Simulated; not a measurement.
# BiPdN: one candidate of a structure search

The task: take a trial cell of BiPdN to zero force and stress.

Method: DFT PBE, scalar-relativistic, plane waves, PAW.

## 1. The system as given

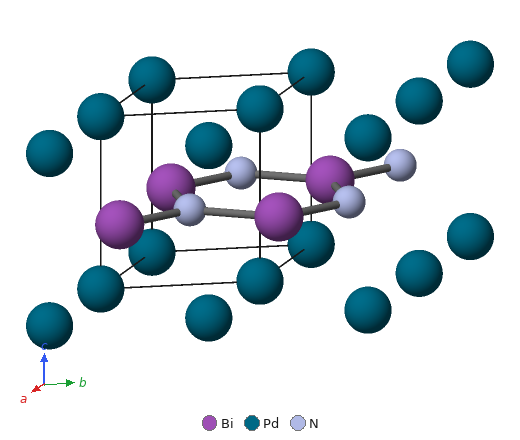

Start, viewed slightly off an axis; bismuth purple, palladium blue, nitrogen light blue. 2×2×1 cells are drawn. Atoms on the faces are drawn again on the opposite ones.

As a file:

```cif
data_structure
_symmetry_space_group_name_H-M 'P-6m2'
_symmetry_Int_Tables_number 187
_cell_length_a 4.0071
_cell_length_b 4.0071
_cell_length_c 4.3741
_cell_angle_alpha 90.000
_cell_angle_beta 90.000
_cell_angle_gamma 120.000
_cell_volume 60.82
loop_
_atom_site_label
_atom_site_type_symbol
_atom_site_symmetry_multiplicity
_atom_site_Wyckoff_symbol
_atom_site_fract_x
_atom_site_fract_y
_atom_site_fract_z
_atom_site_occupancy
Bi1 Bi 1 f 0.66667 0.33333 0.50000 1
Pd1 Pd 1 a 0.00000 0.00000 0.00000 1
N1 N 1 d 0.33333 0.66667 0.50000 1
```

Recipe of the guess: species swapped into a database cell of BaSbPt (P-6m2, No. 187), with Pd on the Ba sites, Bi on the Sb sites and N on the Pt sites. The dimensions are guesses.

## 2. Probe: one point on a coarse mesh

Contents of input.yaml:

```yaml
crystal:
  lattice:
    - [4.00706426, 0.0, 0.0]
    - [-2.00353213, 3.47021945, 0.0]
    - [0.0, 0.0, 4.37409442]
  atoms:
    - { symbol: Bi, position: [0.66666667, 0.33333333, 0.5] }
    - { symbol: Pd, position: [0.0, 0.0, 0.0] }
    - { symbol: "N", position: [0.33333333, 0.66666667, 0.5] }
basis:
  ecutwfc: 420
kpoints:
  mp_grid: { grid: [6, 6, 4] }
hamiltonian:
  xc: pbe
scf:
  occupations: { method: gaussian, width: 0.1 }
  lower_state_search: "off"
output:
  forces: true
  stress: true
  eigenvalues: true
```

Started as:

```
$ dft run input.yaml --threads 1 --pin off --max-ram 2048MiB --backend cpu --events-out ev --progress --plain --runs-dir out
```

Log, shortened:

```text
[...]
SCF converged after 7 iterations
Free energy (F): -19750.180975 eV
[...]
E sigma→0 (E₀):  -19750.178461 eV
Entropy (-TS):   -0.005027 eV (-1.676 meV/atom)
Fermi energy:    11.108077 eV
[...]
--- Forces (eV/Å), atoms counted from 1 ---
  atom   1  Bi     0.00000000     0.00000000     0.00000000
  atom   2  Pd     0.00000000     0.00000000     0.00000000
  atom   3  N      0.00000000     0.00000000     0.00000000
[...]
--- Stress (GPa, compression-positive) ---
       -2.051970       0.000000       0.000000
        0.000000      -2.051970       0.000000
        0.000000       0.000000      -6.623525
  P = ⅓ Tr σ = -3.5758 GPa (-35.758 kbar)
--- Band table (eV; the first three rows and the last of 21) ---
  k-point 0: bands = ["-72.1428", "-37.9734", "-37.9734", "-37.8676", "-11.8228", "-11.7138", "-11.7138", "-11.7083", "-11.7083", "-4.1640", "3.5412", "7.8384", "7.8384", "7.8487", "8.9047", "9.5192", "9.5192", "9.7205", "9.7205", "11.9924", "13.6329", "14.1498", "14.1498"]
[...]
```

Wall time 2.7 s (1 thread of Arm Neoverse V1, shared host); peak memory 0.33 GiB.

The probe gives pressure -3.6 GPa, largest force 0.00 eV/Å, gap on this mesh none (metal). The coarse relaxation is skipped.

## 3. Spin check on a coarse mesh

Edit input.yaml of step 2 so:

```diff
@@ -7,3 +7,3 @@
     - { symbol: Bi, position: [0.66666667, 0.33333333, 0.5] }
-    - { symbol: Pd, position: [0.0, 0.0, 0.0] }
+    - { symbol: Pd, position: [0.0, 0.0, 0.0], spin: 1.0 }
     - { symbol: "N", position: [0.33333333, 0.66666667, 0.5] }
@@ -22 +22,4 @@
   eigenvalues: true
+  populations: true
+magnetization:
+  spin_polarized: true
```

Started as:

```
$ dft run input.yaml --threads 1 --pin off --max-ram 2048MiB --backend cpu --events-out ev --progress --plain --runs-dir out
```

Log, shortened:

```text
[...]
SCF converged after 15 iterations
Magnetization: -0.0000 μB (19.0000 up, 19.0000 down)
Absolute magnetization: 0.0000 μB (∫|ρ↑−ρ↓|, with the PAW one-centre terms)
Spin contamination: 0.0000 ħ² per cell (⟨S²⟩ above its minimum at these occupations)
[...]
       -2.051868       0.000000       0.000000
        0.000000      -2.051868       0.000000
        0.000000       0.000000      -6.623686
  P = ⅓ Tr σ = -3.5758 GPa (-35.758 kbar)
--- Band table (eV; the first three rows and the last of 42) ---
[... band rows left out ...]
[...]
--- Löwdin populations: 3 sites ---
  site symbol       q [e]    m [muB]
     0     Bi     14.4590     0.0000
     1     Pd     17.5245    -0.0000
     2      N      5.8134    -0.0000
  spilling = 0.005344 (of n_electrons = 38.000000)
```

Run time: 9.9 s. Hardware: 1 thread of Arm Neoverse V1, shared host; peak memory 0.35 GiB.

By site:

```csv
atom,Löwdin electrons
Bi1,14.46
Pd2,17.52
N3,5.81
```

The Löwdin counts miss 0.20 of the 38 electrons, which the atomic orbitals do not span, so they are no charges.

The same cell is solved with trial moments on Pd. The largest site moment that stays is 0.00 μB and the cell's total 0.00 μB. The workflow keeps spin only above 0.25 μB on a site, so the next run goes without spin.

[end of part 1 of 3]
